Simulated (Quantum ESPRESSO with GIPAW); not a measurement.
# Strain and magnetic shielding in LiAlH₄

LiAlH₄ in the monoclinic space group C2/c. Shieldings were computed by the GIPAW method with PBEsol in Quantum ESPRESSO, with the atoms relaxed in each cell. The cell was strained equally along all axes, from −2.0 to 2.0 %. Lines are parabolas through the points.

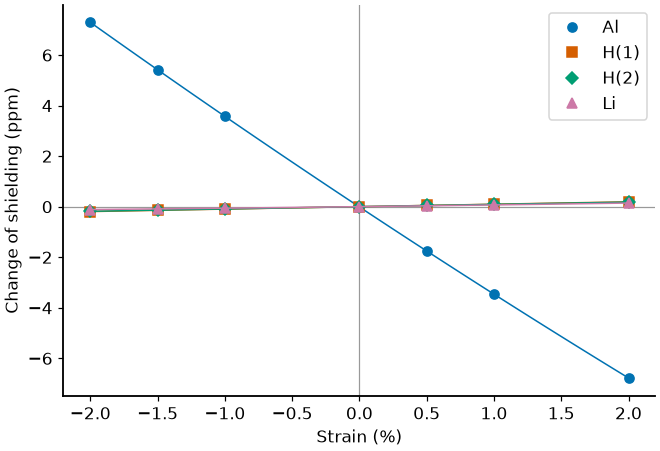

```
strain (%)  mean bond at Al (Å)  Al (ppm)  H(1) (ppm)  H(2) (ppm)  Li (ppm)
      −2.0                1.653     500.1       21.52       21.63     87.36
      −1.5                1.654     498.3       21.57       21.67     87.39
      −1.0                1.655     496.4       21.62       21.72     87.41
       0.0                1.658     492.9       21.71       21.81     87.47
       0.5                1.659     491.1       21.76       21.86     87.51
       1.0                1.660     489.4       21.81       21.90     87.54
       2.0                1.662     486.1       21.90       21.99     87.62
```

Al moves most, by −3.5 ppm for 1 % of strain near zero. Less shielding means a higher shift, so its line moves to the left in the spectrum as the crystal is stretched. Zero strain is the given cell, which needn't be this functional's own rest cell. NMR of LiAlH₄ has been measured on another structure (P2₁/c).

Wall times in the study that this comes from, which may hold more runs than are used here (PBEsol, LiAlH4, 12 atoms, k-mesh 5×5×6, cutoff 55 Ry), all on 4 MPI ranks of Arm Neoverse V1, shared host:

| program | run | runs | wall time |
| --- | --- | --- | --- |
| Quantum ESPRESSO's pw.x | SCF | 7 | 30 to 36 s each |
| Quantum ESPRESSO's gipaw.x | NMR shieldings | 7 | 7.1 to 8.4 min each |

Each time is that of one step. Some steps read the files of earlier runs, which need not all be listed here.

[This study's Quantum ESPRESSO runs used a patched development version (8.0dev).]
